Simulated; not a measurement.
**Ni₇Ge₄: single-point calculation (part 1 of 2)**

The run: single-point calculation of Ni₇Ge₄ (P-6m2, 11 atoms in the cell). Method and program: DFT PBEsol, scalar-relativistic, plane waves, PAW, spin-polarised.

The structure derives from a Materials Project entry.

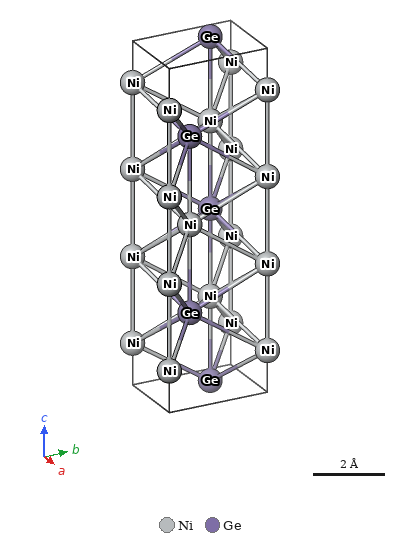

Figure 1. The structure as given in the input (ball-and-stick view of the cell of the calculation, seen slightly off an axis). An atom can appear more than once, as a periodic image.

Input file
```yaml
crystal:
  lattice:
    - [3.9358401748, 0.0, 0.0]
    - [-1.9679200874, 3.4085375766, 0.0]
    - [0.0, 0.0, 9.92155483]
  atoms:
    - { symbol: Ni, position: [0.0, 0.0, 0.37313423], spin: 2.0 }
    - { symbol: Ni, position: [0.0, 0.0, 0.87875668], spin: 2.0 }
    - { symbol: Ni, position: [0.0, 0.0, 0.12124332], spin: 2.0 }
    - { symbol: Ni, position: [0.0, 0.0, 0.62686577], spin: 2.0 }
    - { symbol: Ni, position: [0.66666667, 0.33333333, 0.5], spin: 2.0 }
    - { symbol: Ni, position: [0.33333333, 0.66666667, 0.24493464], spin: 2.0 }
    - { symbol: Ni, position: [0.33333333, 0.66666667, 0.75506536], spin: 2.0 }
    - { symbol: Ge, position: [0.66666667, 0.33333333, 0.24358416] }
    - { symbol: Ge, position: [0.66666667, 0.33333333, 0.75641584] }
    - { symbol: Ge, position: [0.33333333, 0.66666667, 0.0] }
    - { symbol: Ge, position: [0.33333333, 0.66666667, 0.5] }
basis:
  ecutwfc: 420
kpoints:
  mp_grid: { grid: [6, 6, 2] }
hamiltonian:
  xc: pbesol
scf:
  occupations: { method: gaussian, width: 0.1 }
  lower_state_search: "off"
output:
  forces: true
  stress: true
  eigenvalues: true
  populations: true
magnetization:
  spin_polarized: true
```

Run as:
```bash
dft run input.yaml --threads 4 --pin off --max-ram 12288MiB --backend cpu --events-out ev --progress --plain --runs-dir out
```

The program's output
```
Engine: dft, x86_64-unknown-linux-gnu
Pseudopotentials: kind: paw
Pseudopotential: Ni, paw, valence charge 18, recommended cutoff 420 eV (normal), Ni.paw
Pseudopotential: Ge, paw, valence charge 14, recommended cutoff 420 eV (normal), Ge.paw
Functional definition: PBEsol
  exchange = pbesol_x
  correlation = pbesol_c
Crystal: 11 atoms, lattice volume = 133.102 Å³
Basis set: ecut = 420 eV, 2613 PW (Γ), exchange–correlation on 54×54×144 points (8 copies of the dense FFT grid, shifted against one another)
Bands: 118, of which v1, the nominal top of the filled ones, is band 91 counted from 1 (90 counted from 0)
Symmetry: 12 space group operations
Space group: P-6m2 (ITA 187), of the structure as read, at distance tolerance 5.1e-5 Å
Magnetic group: BNS 187.209 (UNI 1439), of the structure as read, at distance tolerance 5.1e-5 Å
k-points: 14 of 72 (time reversal used)
Non-local potential: Ni, projectors of the file, l = 0: 3, l = 1: 2, l = 2: 3, l = 3: 1
Non-local potential: Ge, projectors of the file, l = 0: 2, l = 1: 2, l = 2: 3, l = 3: 1
PAW form: soft (Blöchl's): semilocal exchange-correlation on the pseudo side does not see the compensation charge
PAW frozen core: Ni, regenerated for the run's functional, and the local potential with it (the file was generated under x = pbe(κ = 0.804, μ = 0.2195149727645171), c = pbe(β = 0.06672455060314922))
PAW frozen core: Ge, regenerated for the run's functional, and the local potential with it (the file was generated under x = pbe(κ = 0.804, μ = 0.2195149727645171), c = pbe(β = 0.06672455060314922))
PAW one-centre angular grid: Ni, 590 points (default); XC on 64 Gauss nodes
PAW one-centre angular grid: Ge, 590 points (default); XC on 64 Gauss nodes
Initial density: superposition of atomic densities (chi_scale 0.1, normalization cell)
Starting moments: Σ|m| = 14 μB on 7 of 11 sites
Initial wavefunctions: pseudopotential atomic-orbital guess
Functional: x = pbesol(κ = 0.804, μ = 0.12345679012345678), c = pbesol(β = 0.046)
SCF iter   1: F=—  HF=-57651.033903 eV  |F-HF|=—  |Δ(HF+E_count)|=         —  Δρ=2.10e-1 (↑1.10e-1 ↓2.10e-1)  dr2=1.76e1  dr2_m=3.05e1  M=2.507 μB ∫|m|=3.866 μB  β_m=0.30  ethr=3.10e-3  ⟨swp⟩=5.2  Hψ=10544  notcnv=0  defer=73
preconditioner: auto → Kerker (q_TF=auto, 2.874 Å⁻¹)  [metal: Δε(μ)=0.019 eV  Ē_g=16.835 eV  σ=0.100 eV  W_gap=0.10  n_scr=50 (ndim 8)  ℏωp=36.1 eV  f_vac=0.003  D(μ)=4.34/eV (n_scr^D=36)]
spin=Collinear: Kerker preconditioning applied to the charge; magnetization (m = ρ↑ − ρ↓) channel mixes plain (no charge-response kernel on spin).
SCF iter   2: F=—  HF=-57649.409590 eV  |F-HF|=—  |Δ(HF+E_count)|=    1.62e0  Δρ=1.47e-1 (↑1.47e-1 ↓1.46e-1)  dr2=3.49e0  dr2_m=2.58e1  M=3.303 μB ∫|m|=4.749 μB  β_m=0.30  ethr=3.10e-3  ⟨swp⟩=2.6  Hψ=4947  notcnv=0  defer=479
Mixer restart at iter 2: flushing history
spin-set hold released at iteration 2 (the charge has settled, or the pull on large starting moments outlasts its swing): the magnetisation degrees of freedom join the quasi-Newton model from the next iteration; the mixer history was flushed
SCF iter   3: F=—  HF=-57650.680482 eV  |F-HF|=—  |Δ(HF+E_count)|=    1.27e0  Δρ=1.26e-1 (↑1.09e-1 ↓1.26e-1)  dr2=2.89e0  dr2_m=1.65e1  M=2.565 μB ∫|m|=3.893 μB  β_m=0.62  ethr=1.92e-3  ⟨swp⟩=2.0  Hψ=4013  notcnv=0  defer=477
SCF iter   4: F=—  HF=-57660.642988 eV  |F-HF|=—  |Δ(HF+E_count)|=    9.96e0  Δρ=1.98e-1 (↑1.85e-1 ↓1.98e-1)  dr2=1.97e2  dr2_m=8.36e-1  M=0.584 μB ∫|m|=1.094 μB  β_m=0.33  ethr=1.59e-3  ⟨swp⟩=4.1  Hψ=6528  notcnv=0  defer=477  recentre
SCF iter   5: F=—  HF=-57652.542632 eV  |F-HF|=—  |Δ(HF+E_count)|=    8.10e0  Δρ=4.04e-2 (↑4.04e-2 ↓2.52e-2)  dr2=2.41e0  dr2_m=5.71e-1  M=0.775 μB ∫|m|=1.355 μB  β_m=0.32  ethr=1.59e-3  ⟨swp⟩=3.0  Hψ=6891  notcnv=0  defer=478
SCF iter   6: F=—  HF=-57652.353905 eV  |F-HF|=—  |Δ(HF+E_count)|=   1.89e-1  Δρ=1.26e-2 (↑1.26e-2 ↓6.72e-3)  dr2=2.26e-1  dr2_m=5.62e-2  M=0.168 μB ∫|m|=0.541 μB  β_m=0.39  ethr=1.32e-3  ⟨swp⟩=2.1  Hψ=4344  notcnv=0  defer=478
SCF iter   7: F=—  HF=-57652.394841 eV  |F-HF|=—  |Δ(HF+E_count)|=   4.09e-2  Δρ=1.23e-2 (↑7.07e-3 ↓1.23e-2)  dr2=4.14e-1  dr2_m=3.84e-2  M=0.129 μB ∫|m|=0.401 μB  β_m=0.39  ethr=1.24e-4  ⟨swp⟩=2.0  Hψ=4488  notcnv=0  defer=478
SCF iter   8: F=—  HF=-57652.399822 eV  |F-HF|=—  |Δ(HF+E_count)|=   4.98e-3  Δρ=7.45e-3 (↑7.45e-3 ↓4.20e-3)  dr2=1.46e-1  dr2_m=1.55e-2  M=0.074 μB ∫|m|=0.236 μB  β_m=0.50  ethr=1.24e-4  ⟨swp⟩=2.0  Hψ=3771  notcnv=0  defer=478
SCF iter   9: F=—  HF=-57652.400161 eV  |F-HF|=—  |Δ(HF+E_count)|=   3.39e-4  Δρ=4.29e-3 (↑4.29e-3 ↓4.10e-3)  dr2=1.18e-1  dr2_m=1.37e-3  M=0.017 μB ∫|m|=0.051 μB  β_m=0.54  ethr=8.01e-5  ⟨swp⟩=1.5  Hψ=3977  notcnv=0  defer=478
SCF iter  10: F=—  HF=-57652.401084 eV  |F-HF|=—  |Δ(HF+E_count)|=   9.23e-4  Δρ=3.86e-3 (↑3.47e-3 ↓3.86e-3)  dr2=9.97e-2  dr2_m=6.35e-4  M=0.018 μB ∫|m|=0.034 μB  β_m=0.42  ethr=6.50e-5  ⟨swp⟩=1.4  Hψ=3038  notcnv=0  defer=478
SCF iter  11: F=—  HF=-57652.398351 eV  |F-HF|=—  |Δ(HF+E_count)|=   2.73e-3  Δρ=1.86e-3 (↑1.55e-3 ↓1.86e-3)  dr2=2.70e-2  dr2_m=4.27e-4  M=0.018 μB ∫|m|=0.030 μB  β_m=0.42  ethr=5.48e-5  ⟨swp⟩=1.5  Hψ=2965  notcnv=0  defer=478
SCF iter  12: F=—  HF=-57652.397220 eV  |F-HF|=—  |Δ(HF+E_count)|=   1.13e-3  Δρ=7.79e-4 (↑4.21e-4 ↓7.79e-4)  dr2=4.82e-3  dr2_m=7.25e-5  M=-0.001 μB ∫|m|=0.013 μB  β_m=0.42  ethr=1.48e-5  ⟨swp⟩=1.0  Hψ=2861  notcnv=0  defer=478
SCF iter  13: F=—  HF=-57652.396987 eV  |F-HF|=—  |Δ(HF+E_count)|=   2.34e-4  Δρ=4.22e-4 (↑4.22e-4 ↓2.12e-4)  dr2=7.13e-4  dr2_m=3.73e-5  M=-0.003 μB ∫|m|=0.011 μB  β_m=0.48  ethr=2.65e-6  ⟨swp⟩=1.0  Hψ=2826  notcnv=0  defer=478
SCF iter  14: F=—  HF=-57652.396984 eV  |F-HF|=—  |Δ(HF+E_count)|=   2.52e-6  Δρ=3.56e-4 (↑2.29e-4 ↓3.56e-4)  dr2=4.62e-4  dr2_m=1.48e-5  M=-0.003 μB ∫|m|=0.006 μB  β_m=0.50  ethr=3.92e-7  ⟨swp⟩=2.0  Hψ=3710  notcnv=0  defer=478
SCF iter  15: F=—  HF=-57652.396967 eV  |F-HF|=—  |Δ(HF+E_count)|=   1.69e-5  Δρ=1.34e-4 (↑1.34e-4 ↓6.94e-5)  dr2=3.24e-5  dr2_m=7.84e-6  M=-0.001 μB ∫|m|=0.005 μB  β_m=0.68  ethr=2.54e-7  ⟨swp⟩=1.4  Hψ=3004  notcnv=0  defer=478
SCF iter  16: F=—  HF=-57652.396999 eV  |F-HF|=—  |Δ(HF+E_count)|=   3.16e-5  Δρ=2.75e-4 (↑2.54e-4 ↓2.75e-4)  dr2=4.22e-4  dr2_m=6.99e-7  M=-0.000 μB ∫|m|=0.001 μB  β_m=0.68  ethr=1.78e-8  ⟨swp⟩=2.0  Hψ=4472  notcnv=0  defer=478
SCF iter  17: F=—  HF=-57652.396989 eV  |F-HF|=—  |Δ(HF+E_count)|=   1.01e-5  Δρ=1.90e-4 (↑1.62e-4 ↓1.90e-4)  dr2=1.32e-4  dr2_m=2.10e-6  M=-0.001 μB ∫|m|=0.002 μB  β_m=0.51  ethr=1.78e-8  ⟨swp⟩=2.0  Hψ=5146  notcnv=0  defer=478
SCF iter  18: F=—  HF=-57652.396990 eV  |F-HF|=—  |Δ(HF+E_count)|=   9.56e-7  Δρ=1.99e-4 (↑1.99e-4 ↓1.55e-4)  dr2=1.24e-4  dr2_m=6.93e-7  M=-0.001 μB ∫|m|=0.001 μB  β_m=0.34  ethr=1.78e-8  ⟨swp⟩=2.0  Hψ=4920  notcnv=0  defer=478
SCF iter  19: F=—  HF=-57652.396982 eV  |F-HF|=—  |Δ(HF+E_count)|=   8.09e-6  Δρ=3.76e-5 (↑3.76e-5 ↓3.66e-5)  dr2=5.33e-6  dr2_m=1.36e-7  M=-0.000 μB ∫|m|=0.001 μB  β_m=0.28  ethr=1.78e-8  ⟨swp⟩=2.0  Hψ=3676  notcnv=0  defer=478
SCF iter  20: F=—  HF=-57652.396981 eV  |F-HF|=—  |Δ(HF+E_count)|=   3.97e-7  Δρ=1.26e-5 (↑1.26e-5 ↓9.49e-6)  dr2=3.21e-7  dr2_m=1.11e-7  M=-0.000 μB ∫|m|=0.000 μB  β_m=0.47  ethr=2.93e-9  ⟨swp⟩=2.0  Hψ=3250  notcnv=0  defer=478
SCF iter  21: F=—  HF=-57652.396981 eV  |F-HF|=—  |Δ(HF+E_count)|=   6.98e-8  Δρ=5.20e-6 (↑5.06e-6 ↓5.20e-6)  dr2=1.13e-7  dr2_m=1.18e-8  M=0.000 μB ∫|m|=0.000 μB  β_m=0.68  ethr=1.76e-10  ⟨swp⟩=2.0  Hψ=3809  notcnv=0  defer=478
SCF iter  22: F=—  HF=-57652.396981 eV  |F-HF|=—  |Δ(HF+E_count)|=   1.66e-9  Δρ=5.71e-6 (↑5.71e-6 ↓4.43e-6)  dr2=1.34e-7  dr2_m=2.97e-9  M=0.000 μB ∫|m|=0.000 μB  β_m=0.69  ethr=5.49e-11  ⟨swp⟩=9.2  Hψ=14373  notcnv=0
SCF iter  23: F=—  HF=-57652.396981 eV  |F-HF|=—  |Δ(HF+E_count)|=   1.91e-9  Δρ=5.88e-6 (↑4.92e-6 ↓5.88e-6)  dr2=1.31e-7  dr2_m=1.17e-9  M=0.000 μB ∫|m|=0.000 μB  β_m=0.53  ethr=6.23e-11  ⟨swp⟩=2.0  Hψ=3805  notcnv=0
iter 24 did not close the SCF: its close was put off for a magnetic moment that had not settled (scf_convergence_deferred on its scf_iter line)
SCF iter  24: F=-57652.396981 eV  HF=-57652.396981 eV  |F-HF|=1.95e-8  |Δ(HF+E_count)|=   1.08e-8  Δρ=1.87e-6 (↑1.87e-6 ↓1.71e-6)  dr2=2.00e-8  dr2_m=2.06e-10  M=0.000 μB ∫|m|=0.000 μB  β_m=0.47  ethr=5.49e-11  ⟨swp⟩=2.3  Hψ=9252  notcnv=0
SCF iter  25: F=-57652.396981 eV  HF=-57652.396981 eV  |F-HF|=1.02e-10  |Δ(HF+E_count)|=  8.44e-10  Δρ=3.95e-7 (↑3.68e-7 ↓3.95e-7)  dr2=3.64e-10  dr2_m=2.27e-11  M=0.000 μB ∫|m|=0.000 μB  ethr=1.10e-11  ⟨swp⟩=1.6  Hψ=6442  notcnv=0
WARN: the starting moments were not kept: the SCF closed with an absolute magnetisation of 6.7e-6 μB, where they sum to 14 μB in size (7 sites). That is at most 0.1 of that sum. Measured as dr2_m measures the in/out step, that magnetisation stands 1.1e-11 eV from none, at or under the dr2_threshold of 1.0e-7 eV: it is no larger than a step whose dr2_m would equal this threshold. The system may hold no moment; this SCF shows only that its start led to no more than that. To try another start: raise the starting moments (crystal.atoms[].spin, magnetization.per_species, magnetization.initial_magnetization, or on a non-collinear deck that types none of these the spinor_matrix: blocks that start its atoms; where the total moment is fixed, keep their sum and leave initial_magnetization as it is; typed ones take the place of any that the run laid by itself, positive ones on a crystal's lanthanoids without a Hubbard term where scf.initial_density.shell_occupations: [] is typed) or, if the notice of its spin-set hold's release reads "site moments contracting" or "site moments show no strong build", lengthen the hold (scf.mixing.spin_hold: { on: { confirm: 4 } }). Each may lead to a state that holds a moment. A second SCF, from the converged charge density, with the starting moments and any scf.initial_density.shell_occupations laid on it anew, would have followed, and was not run: the deck does not ask for one (magnetization.retry_lost_moments is false, the default). To let it run, set magnetization.retry_lost_moments: true and run the deck again, where that key's refused combinations let it; where memory then withholds it, that run's warning says so.
SCF 1 converged in 25 iterations: F = -57652.396981 eV  dr2 = 3.64e-10
  greatest PAW one-centre occupation: 1.001 electrons in one spin orbital (limit 2), on the Ni atom at site 4 (counted from 0), in its partial waves of l = 1
```

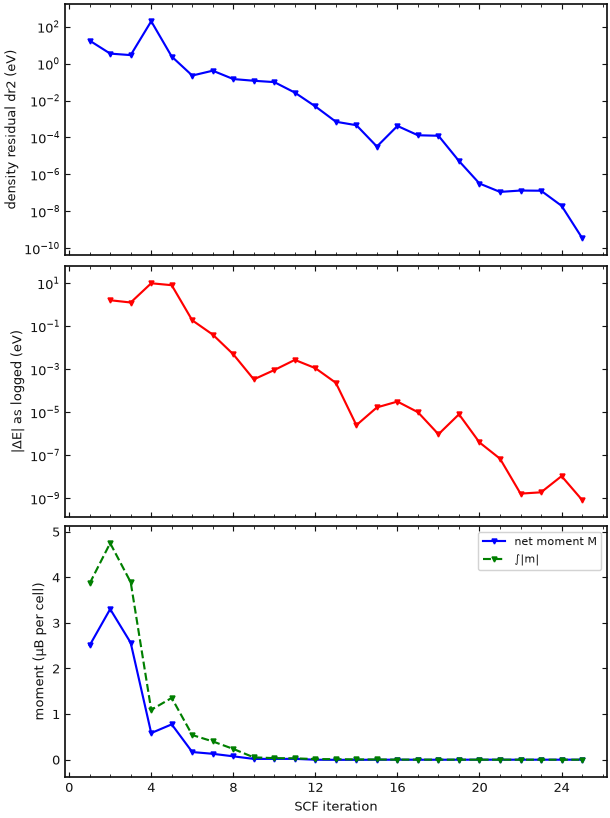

Figure 2. Convergence of the self-consistent field: density residual dr2, size of the energy change and magnetic moment against the SCF iteration. The residual falls unevenly and jumps up by a factor of two or more 2 times on the way down. The net moment goes from 2.5 to 0.0 μB per cell, with excursions between 0.0 and 3.3 on the way, and ∫|m| falls to zero.
